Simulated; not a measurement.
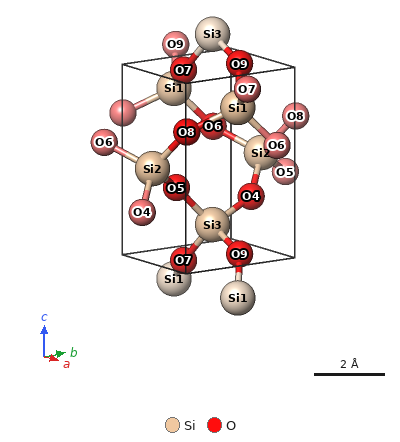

Figure 1. The structure as given in the input (ball-and-stick view of the reduced cell, seen slightly off an axis; neighbours outside the cell are drawn fainter; atoms are numbered from 1 in the order of the input). An atom can appear more than once, as a periodic image.

## Geometry relaxation, with input and output: SiO2 (part 1 of 2)

- system: SiO2 (P3₁21, 9 atoms in the cell)
- method: DFT PBE, scalar-relativistic, plane waves, PAW, no spin polarisation

The structure derives from an entry of the Crystallography Open Database. It belongs to a series of runs on one base structure; here: cell and atoms relaxed tightly for response. Figures and captions count atoms from 1; the log counts them from 0 in places.

Input
```yaml
crystal:
  lattice:
    - [4.3460004167, -2.5090480764, 9.53929e-05]
    - [4.3460004167, 2.5090480764, 9.53929e-05]
    - [0.0001211518, 0.0, 5.5073455917]
  atoms:
    - { symbol: Si, position: [0.4761249505, 0.0001220462, 0.1666680758] }
    - { symbol: Si, position: [0.5236816385, 0.4763183615, 0.5] }
    - { symbol: Si, position: [-0.0001220462, 0.5238750495, 0.8333319242] }
    - { symbol: O, position: [0.2561718648, 0.5856620994, 0.7058179114] }
    - { symbol: O, position: [0.8417709196, 0.4144760968, 0.6275210874] }
    - { symbol: O, position: [0.5855239032, 0.1582290804, 0.3724789126] }
    - { symbol: O, position: [0.1579912369, 0.2564303679, 0.0392106641] }
    - { symbol: O, position: [0.4143379006, 0.7438281352, 0.2941820886] }
    - { symbol: O, position: [0.7435696321, 0.8420087631, 0.9607893359] }
basis:
  ecutwfc: 420
kpoints:
  mp_grid: { grid: [6, 6, 4] }
hamiltonian:
  xc: pbe
scf:
  occupations: { method: fixed }
output:
  forces: true
  stress: true
  eigenvalues: true
  write_density: true
  write_potential: true
  elf: true
  volumetric_format: npy
relax:
  adjacent_minimum: "off"
  f_tol: 0.001
  max_steps: 60
  cell: { stress_tol: 0.01 }
```

Command:
```bash
dft run input.yaml --threads 4 --pin off --max-ram 12288MiB --backend cpu --events-out ev --progress --plain --runs-dir out
```

What the program printed
```
Engine: dft, x86_64-unknown-linux-gnu
Pseudopotentials: kind: paw
Pseudopotential: Si, paw, valence charge 4, recommended cutoff 420 eV (normal), Si.paw
Pseudopotential: O, paw, valence charge 6, recommended cutoff 420 eV (normal), O.paw
Functional definition: PBE
  parameter kappa = 0.804
  parameter beta = 0.06672455060314922
  exchange = pbe_x(kappa = kappa, mu = beta*pi^2/3)
  correlation = pbe_c(beta = beta)
Crystal: 9 atoms, lattice volume = 120.108 Å³
Basis set: ecut = 420 eV, 2365 PW (Γ), exchange–correlation on 72×72×80 points (8 copies of the dense FFT grid, shifted against one another)
Bands: 33, of which v1, the nominal top of the filled ones, is band 24 counted from 1 (23 counted from 0)
Symmetry: 2 space group operations
Space group: C2 (ITA 5), of the structure as read, at distance tolerance 4.9e-5 Å
k-points: 47 of 144 (time reversal used)
Non-local potential: Si, projectors of the file, l = 0: 2, l = 1: 2, l = 2: 2
Non-local potential: O, projectors of the file, l = 0: 2, l = 1: 2, l = 2: 1
PAW form: soft (Blöchl's): semilocal exchange-correlation on the pseudo side does not see the compensation charge
PAW one-centre angular grid: Si, 110 points (default); XC on 64 Gauss nodes
PAW one-centre angular grid: O, 110 points (default); XC on 64 Gauss nodes
Initial density: superposition of atomic densities (neutral atoms: chi_scale 0, normalization atom), corrected by the library's trained network
Initial wavefunctions: pseudopotential atomic-orbital guess
Functional: x = pbe(κ = 0.804, μ = 0.2195149727645171), c = pbe(β = 0.06672455060314922)
SCF iter   1: F=—  HF=-5322.220152 eV  |F-HF|=—  |Δ(HF+E_count)|=         —  Δρ=1.53e-3  dr2=1.70e-3  ethr=1.77e-3  ⟨swp⟩=4.9  Hψ=7062  notcnv=0  defer=297
preconditioner: auto → Resta (q_TF=auto, 2.342 Å⁻¹)  ε∞=3.0  [insulator: Δε(μ)=5.678 eV  Ē_g=16.655 eV  n_scr=22 (ndim 8)  ℏωp=23.5 eV  f_vac=0.147  ε∞_Penn≈3.0]
SCF iter   2: F=—  HF=-5322.221689 eV  |F-HF|=—  |Δ(HF+E_count)|=   1.54e-3  Δρ=5.82e-4  dr2=1.62e-4  ethr=3.53e-6  ⟨swp⟩=2.3  Hψ=2877  notcnv=0  defer=327
SCF iter   3: F=—  HF=-5322.222101 eV  |F-HF|=—  |Δ(HF+E_count)|=   4.12e-4  Δρ=2.49e-4  dr2=4.12e-5  ethr=3.38e-7  ⟨swp⟩=2.0  Hψ=2387  notcnv=0  defer=327
SCF iter   4: F=—  HF=-5322.222221 eV  |F-HF|=—  |Δ(HF+E_count)|=   1.20e-4  Δρ=3.98e-5  dr2=2.00e-6  ethr=8.57e-8  ⟨swp⟩=2.0  Hψ=2410  notcnv=0  defer=327
SCF iter   5: F=—  HF=-5322.222225 eV  |F-HF|=—  |Δ(HF+E_count)|=   3.48e-6  Δρ=9.76e-6  dr2=1.32e-7  ethr=4.16e-9  ⟨swp⟩=2.5  Hψ=2553  notcnv=0  defer=327
SCF iter   6: F=-5322.222225 eV  HF=-5322.222225 eV  |F-HF|=5.24e-9  |Δ(HF+E_count)|=   3.32e-7  Δρ=2.98e-6  dr2=8.33e-9  ethr=2.08e-10  ⟨swp⟩=18.4  Hψ=13539  notcnv=0
SCF 1 converged in 6 iterations: F = -5322.222225 eV  dr2 = 8.33e-9
  greatest PAW one-centre occupation: 0.861 electrons in one spin orbital (limit 2), on the O atom at site 8 (counted from 0), in its partial waves of l = 0
relax step   1: F+E_penalty+E_count = -5322.22222515 eV  Δ(F+E_penalty+E_count) = +0.000e0 eV  max|allowed force component| = 1.865e-3 eV/Å  Δτ_max = 0.0000 Å  P = +0.042 GPa  Ω = 120.108 Å³  (6 SCF iters, dr2 threshold 1.00e-7 eV, accepted)
Crystal: 9 atoms, lattice volume = 120.131 Å³
Initial density: handed on by an earlier stage of this run
Initial wavefunctions: those handed on with the density
iter 1 solved again at ethr=4.22e-9 eV; its pass at ethr=3.10e-3 eV (dr2=2.03e-6 eV) is discarded
SCF iter   1: F=—  HF=-5322.222152 eV  |F-HF|=—  |Δ(HF+E_count)|=         —  Δρ=4.48e-5  dr2=1.76e-6  ethr=4.22e-9  ⟨swp⟩=3.1  Hψ=6241  notcnv=0  defer=30
preconditioner: auto → Resta (q_TF=auto, 2.341 Å⁻¹)  ε∞=3.0  [insulator: Δε(μ)=5.684 eV  Ē_g=16.656 eV  n_scr=22 (ndim 8)  ℏωp=23.5 eV  f_vac=0.145  ε∞_Penn≈3.0]
SCF iter   2: F=—  HF=-5322.222148 eV  |F-HF|=—  |Δ(HF+E_count)|=   4.65e-6  Δρ=2.15e-5  dr2=3.05e-7  ethr=3.66e-9  ⟨swp⟩=2.0  Hψ=2289  notcnv=0  defer=30
SCF iter   3: F=—  HF=-5322.222147 eV  |F-HF|=—  |Δ(HF+E_count)|=   2.84e-8  Δρ=7.60e-6  dr2=5.24e-8  ethr=6.36e-10  ⟨swp⟩=2.0  Hψ=2518  notcnv=0  defer=30
SCF iter   4: F=-5322.222147 eV  HF=-5322.222147 eV  |F-HF|=1.51e-9  |Δ(HF+E_count)|=   2.90e-9  Δρ=1.30e-6  dr2=1.44e-9  ethr=1.06e-11  ⟨swp⟩=9.4  Hψ=11930  notcnv=0
SCF 2 converged in 4 iterations: F = -5322.222147 eV  dr2 = 1.44e-9
relax step   2: F+E_penalty+E_count = -5322.22214749 eV  Δ(F+E_penalty+E_count) = +7.766e-5 eV  max|allowed force component| = 2.194e-3 eV/Å  Δτ_max = 0.0002 Å  P = +0.020 GPa  Ω = 120.131 Å³  energy of the carried Pulay correction = -8.474e-5 eV  (4 SCF iters, dr2 threshold 5.08e-9 eV, accepted)
Crystal: 9 atoms, lattice volume = 120.298 Å³
iter 1 solved again at ethr=8.17e-7 eV; its pass at ethr=3.10e-3 eV (dr2=3.92e-4 eV) is discarded
SCF iter   1: F=—  HF=-5322.221711 eV  |F-HF|=—  |Δ(HF+E_count)|=         —  Δρ=7.36e-4  dr2=4.27e-4  ethr=8.17e-7  ⟨swp⟩=3.1  Hψ=5978  notcnv=0  defer=327
preconditioner: auto → Resta (q_TF=auto, 2.341 Å⁻¹)  ε∞=3.0  [insulator: Δε(μ)=5.682 eV  Ē_g=16.655 eV  n_scr=22 (ndim 8)  ℏωp=23.5 eV  f_vac=0.148  ε∞_Penn≈3.0]
SCF iter   2: F=—  HF=-5322.221610 eV  |F-HF|=—  |Δ(HF+E_count)|=   1.01e-4  Δρ=3.91e-4  dr2=1.13e-4  ethr=8.17e-7  ⟨swp⟩=2.0  Hψ=2280  notcnv=0  defer=285
SCF iter   3: F=—  HF=-5322.221584 eV  |F-HF|=—  |Δ(HF+E_count)|=   2.64e-5  Δρ=6.13e-5  dr2=3.08e-6  ethr=2.35e-7  ⟨swp⟩=2.1  Hψ=2076  notcnv=0  defer=102
SCF iter   4: F=—  HF=-5322.221587 eV  |F-HF|=—  |Δ(HF+E_count)|=   3.38e-6  Δρ=2.55e-5  dr2=5.02e-7  ethr=6.41e-9  ⟨swp⟩=2.0  Hψ=2523  notcnv=0  defer=101
SCF iter   5: F=—  HF=-5322.221587 eV  |F-HF|=—  |Δ(HF+E_count)|=   3.14e-8  Δρ=5.14e-6  dr2=2.41e-8  ethr=1.05e-9  ⟨swp⟩=2.0  Hψ=2202  notcnv=0  defer=101
SCF iter   6: F=-5322.221587 eV  HF=-5322.221587 eV  |F-HF|=5.80e-10  |Δ(HF+E_count)|=   3.39e-8  Δρ=5.92e-7  dr2=5.20e-10  ethr=2.74e-12  ⟨swp⟩=13.4  Hψ=12717  notcnv=0
SCF 3 converged in 6 iterations: F = -5322.221587 eV  dr2 = 5.20e-10
relax step   3: F+E_penalty+E_count = -5322.22158710 eV  Δ(F+E_penalty+E_count) = +5.604e-4 eV  max|allowed force component| = 1.073e-3 eV/Å  Δτ_max = 0.0053 Å  P = +0.016 GPa  Ω = 120.298 Å³  energy of the carried Pulay correction = -6.911e-4 eV  (6 SCF iters, dr2 threshold 1.32e-9 eV, accepted)
Crystal: 9 atoms, lattice volume = 120.334 Å³
iter 1 solved again at ethr=1.33e-8 eV; its pass at ethr=3.10e-3 eV (dr2=6.37e-6 eV) is discarded
SCF iter   1: F=—  HF=-5322.221462 eV  |F-HF|=—  |Δ(HF+E_count)|=         —  Δρ=9.01e-5  dr2=6.53e-6  ethr=1.33e-8  ⟨swp⟩=3.0  Hψ=6100  notcnv=0  defer=101
preconditioner: auto → Resta (q_TF=auto, 2.341 Å⁻¹)  ε∞=3.0  [insulator: Δε(μ)=5.681 eV  Ē_g=16.654 eV  n_scr=22 (ndim 8)  ℏωp=23.5 eV  f_vac=0.148  ε∞_Penn≈3.0]
SCF iter   2: F=—  HF=-5322.221461 eV  |F-HF|=—  |Δ(HF+E_count)|=   6.46e-7  Δρ=4.74e-5  dr2=1.56e-6  ethr=1.33e-8  ⟨swp⟩=2.9  Hψ=2398  notcnv=0  defer=101
SCF iter   3: F=—  HF=-5322.221462 eV  |F-HF|=—  |Δ(HF+E_count)|=   3.29e-7  Δρ=1.34e-5  dr2=1.60e-7  ethr=3.25e-9  ⟨swp⟩=2.3  Hψ=2610  notcnv=0  defer=101
SCF iter   4: F=—  HF=-5322.221462 eV  |F-HF|=—  |Δ(HF+E_count)|=   2.10e-8  Δρ=3.13e-6  dr2=6.31e-9  ethr=3.33e-10  ⟨swp⟩=2.0  Hψ=2296  notcnv=0  defer=101
SCF iter   5: F=-5322.221462 eV  HF=-5322.221462 eV  |F-HF|=3.80e-10  |Δ(HF+E_count)|=   6.20e-9  Δρ=5.00e-7  dr2=2.02e-10  ethr=3.04e-12  ⟨swp⟩=11.7  Hψ=10871  notcnv=0
SCF 4 converged in 5 iterations: F = -5322.221462 eV  dr2 = 2.02e-10
relax step   4: F+E_penalty+E_count = -5322.22146179 eV  Δ(F+E_penalty+E_count) = +1.253e-4 eV  max|allowed force component| = 1.678e-4 eV/Å  Δτ_max = 0.0006 Å  P = +0.001 GPa  Ω = 120.334 Å³  energy of the carried Pulay correction = -8.205e-4 eV  (5 SCF iters, dr2 threshold 1.46e-9 eV, accepted)
Initial wavefunctions: pseudopotential atomic-orbital guess (no wavefunctions were taken with the density)
iter 1 solved again at ethr=3.64e-8 eV; its pass at ethr=3.10e-3 eV (dr2=1.75e-5 eV) is discarded
SCF iter   1: F=—  HF=-5322.222366 eV  |F-HF|=—  |Δ(HF+E_count)|=         —  Δρ=5.06e-5  dr2=1.20e-7  ethr=3.64e-8  ⟨swp⟩=3.4  Hψ=11384  notcnv=0  defer=327
preconditioner: auto → Resta (q_TF=auto, 2.341 Å⁻¹)  ε∞=3.0  [insulator: Δε(μ)=5.682 eV  Ē_g=16.659 eV  n_scr=22 (ndim 8)  ℏωp=23.5 eV  f_vac=0.148  ε∞_Penn≈3.0]
SCF iter   2: F=—  HF=-5322.222441 eV  |F-HF|=—  |Δ(HF+E_count)|=   7.49e-5  Δρ=2.53e-5  dr2=3.03e-8  ethr=2.49e-10  ⟨swp⟩=2.0  Hψ=2579  notcnv=0  defer=321
SCF iter   3: F=—  HF=-5322.222465 eV  |F-HF|=—  |Δ(HF+E_count)|=   2.40e-5  Δρ=5.84e-6  dr2=2.87e-9  ethr=6.31e-11  ⟨swp⟩=2.0  Hψ=2294  notcnv=0  defer=321
SCF iter   4: F=—  HF=-5322.222466 eV  |F-HF|=—  |Δ(HF+E_count)|=   1.19e-6  Δρ=2.46e-7  dr2=3.35e-11  ethr=5.99e-12  ⟨swp⟩=2.0  Hψ=2510  notcnv=0  defer=321
SCF iter   5: F=—  HF=-5322.222466 eV  |F-HF|=—  |Δ(HF+E_count)|=  4.50e-10  Δρ=8.55e-8  dr2=4.04e-12  ethr=1.00e-12  ⟨swp⟩=15.5  Hψ=10848  notcnv=0
SCF iter   6: F=-5322.222466 eV  HF=-5322.222466 eV  |F-HF|=1.82e-12  |Δ(HF+E_count)|=  3.37e-11  Δρ=3.72e-8  dr2=1.22e-12  ethr=1.00e-12  ⟨swp⟩=5.1  Hψ=5982  notcnv=0
SCF 5 converged in 6 iterations: F = -5322.222466 eV  dr2 = 1.22e-12
relax step   5: F+E_penalty+E_count = -5322.22246603 eV  Δ(F+E_penalty+E_count) = -1.004e-3 eV  max|allowed force component| = 1.597e-4 eV/Å  Δτ_max = 0.0000 Å  P = +0.014 GPa  Ω = 120.334 Å³  stress off target by 1.64e-2 GPa  SCF on the basis re-selected at this cell (its energy is not comparable with the rows above)  (6 SCF iters)
basis re-selected at this cell: Δ(F+E_penalty+E_count) = -1.004e-3 eV, ΔP = +0.014 GPa vs the last step (what re-selecting the basis moved, of the pressure what is left beyond the Pulay correction that the steps carried, after the strain that the cell walked since its last selection, with what the two solves' SCF thresholds leave and, on support functions, any second-order correction that the steps lacked; it is no measure of the basis error at this ecutwfc). This SCF's stress stands 1.64e-2 GPa from its target on what of the cell is left free (relax.cell.stress_tol is 1.00e-2 GPa) and its largest allowed force component is 1.60e-4 eV/Å (relax.f_tol is 1.00e-3 eV/Å): not within both, so this SCF does not close the relaxation
Crystal: 9 atoms, lattice volume = 120.375 Å³
iter 1 solved again at ethr=2.77e-8 eV; its pass at ethr=3.10e-3 eV (dr2=1.33e-5 eV) is discarded
SCF iter   1: F=—  HF=-5322.222322 eV  |F-HF|=—  |Δ(HF+E_count)|=         —  Δρ=1.33e-4  dr2=1.40e-5  ethr=2.77e-8  ⟨swp⟩=3.0  Hψ=5792  notcnv=0  defer=101
preconditioner: auto → Resta (q_TF=auto, 2.341 Å⁻¹)  ε∞=3.0  [insulator: Δε(μ)=5.681 eV  Ē_g=16.653 eV  n_scr=22 (ndim 8)  ℏωp=23.4 eV  f_vac=0.148  ε∞_Penn≈3.0]
SCF iter   2: F=—  HF=-5322.222320 eV  |F-HF|=—  |Δ(HF+E_count)|=   1.12e-6  Δρ=7.03e-5  dr2=3.53e-6  ethr=2.77e-8  ⟨swp⟩=2.0  Hψ=2319  notcnv=0  defer=101
SCF iter   3: F=—  HF=-5322.222320 eV  |F-HF|=—  |Δ(HF+E_count)|=   2.37e-7  Δρ=1.70e-5  dr2=2.44e-7  ethr=7.36e-9  ⟨swp⟩=2.3  Hψ=2243  notcnv=0  defer=101
SCF iter   4: F=—  HF=-5322.222320 eV  |F-HF|=—  |Δ(HF+E_count)|=   3.35e-8  Δρ=4.42e-6  dr2=1.29e-8  ethr=5.09e-10  ⟨swp⟩=2.0  Hψ=2307  notcnv=0  defer=101
SCF iter   5: F=-5322.222320 eV  HF=-5322.222320 eV  |F-HF|=9.47e-10  |Δ(HF+E_count)|=   8.51e-9  Δρ=8.23e-7  dr2=6.18e-10  ethr=1.40e-12  ⟨swp⟩=10.7  Hψ=11497  notcnv=0
SCF 6 converged in 5 iterations: F = -5322.222320 eV  dr2 = 6.18e-10
relax step   6: F+E_penalty+E_count = -5322.22232023 eV  Δ(F+E_penalty+E_count) = +1.458e-4 eV  max|allowed force component| = 2.293e-4 eV/Å  Δτ_max = 0.0010 Å  P = +0.001 GPa  Ω = 120.375 Å³  energy of the carried Pulay correction = -1.483e-4 eV  (5 SCF iters, dr2 threshold 6.74e-10 eV, accepted)
iter 1 solved again at ethr=3.82e-8 eV; its pass at ethr=3.10e-3 eV (dr2=1.83e-5 eV) is discarded
SCF iter   1: F=—  HF=-5322.222426 eV  |F-HF|=—  |Δ(HF+E_count)|=         —  Δρ=3.27e-6  dr2=2.47e-9  ethr=3.82e-8  ⟨swp⟩=3.3  Hψ=11378  notcnv=0  defer=327
eigensolver tolerance schedule: the retry pair's looser diagonalisation over-reported the residual by 7413.96 of it (diagonalisation noise at 0.10 of the residual, at the tolerance the schedule requests for it); recorded, not acted on — ethr = c·dr2/N_el stays at c = 1.0e-1
preconditioner: auto → Resta (q_TF=auto, 2.341 Å⁻¹)  ε∞=3.0  [insulator: Δε(μ)=5.681 eV  Ē_g=16.659 eV  n_scr=22 (ndim 8)  ℏωp=23.4 eV  f_vac=0.148  ε∞_Penn≈3.0]
SCF iter   2: F=—  HF=-5322.222429 eV  |F-HF|=—  |Δ(HF+E_count)|=   2.60e-6  Δρ=1.58e-6  dr2=8.44e-10  ethr=5.15e-12  ⟨swp⟩=3.4  Hψ=3775  notcnv=0  defer=323
SCF iter   3: F=—  HF=-5322.222429 eV  |F-HF|=—  |Δ(HF+E_count)|=   2.04e-9  Δρ=7.59e-7  dr2=1.95e-10  ethr=1.76e-12  ⟨swp⟩=3.0  Hψ=2550  notcnv=0  defer=323
SCF iter   4: F=—  HF=-5322.222429 eV  |F-HF|=—  |Δ(HF+E_count)|=  6.31e-10  Δρ=3.52e-7  dr2=5.89e-11  ethr=1.00e-12  ⟨swp⟩=2.9  Hψ=2385  notcnv=0  defer=323
SCF iter   5: F=—  HF=-5322.222429 eV  |F-HF|=—  |Δ(HF+E_count)|=  9.28e-11  Δρ=9.15e-8  dr2=4.74e-12  ethr=1.00e-12  ⟨swp⟩=1.0  Hψ=1450  notcnv=0  defer=323
SCF iter   6: F=-5322.222429 eV  HF=-5322.222429 eV  |F-HF|=0.00e0  |Δ(HF+E_count)|=  1.09e-11  Δρ=4.78e-8  dr2=1.53e-12  ethr=1.00e-12  ⟨swp⟩=14.6  Hψ=9842  notcnv=0
SCF 7 converged in 6 iterations: F = -5322.222429 eV  dr2 = 1.53e-12
relax step   7: F+E_penalty+E_count = -5322.22242869 eV  Δ(F+E_penalty+E_count) = -1.085e-4 eV  max|allowed force component| = 2.385e-4 eV/Å  Δτ_max = 0.0000 Å  P = +0.002 GPa  Ω = 120.375 Å³  stress off target by 3.12e-3 GPa  SCF on the basis re-selected at this cell (its energy is not comparable with the rows above)  (6 SCF iters)
```

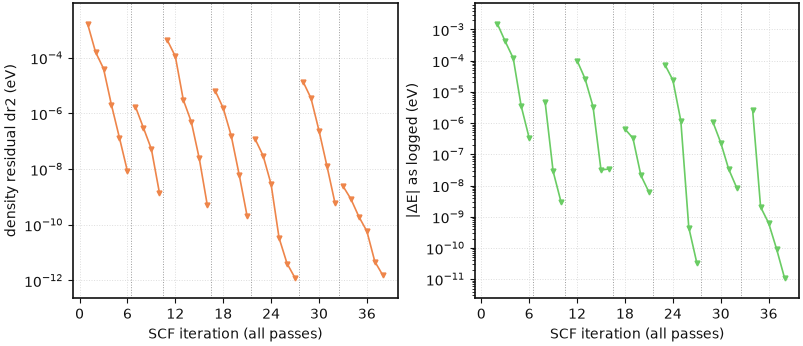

Figure 2. Convergence of the self-consistent field: density residual dr2 and size of the energy change against the SCF iteration. The dotted lines part the SCF passes of the relaxation: geometry steps, rejected trials and re-solves on a re-selected basis. The 7 passes take 4 to 6 iterations each, 38 in all.

The PBE cell relaxation behind this (9 atoms in its input) took 17 s of wall time on 4 threads of Intel Xeon 6975P-C (Granite Rapids), with a peak memory of 0.56 GiB. The host was shared with other jobs. The program was a development build.
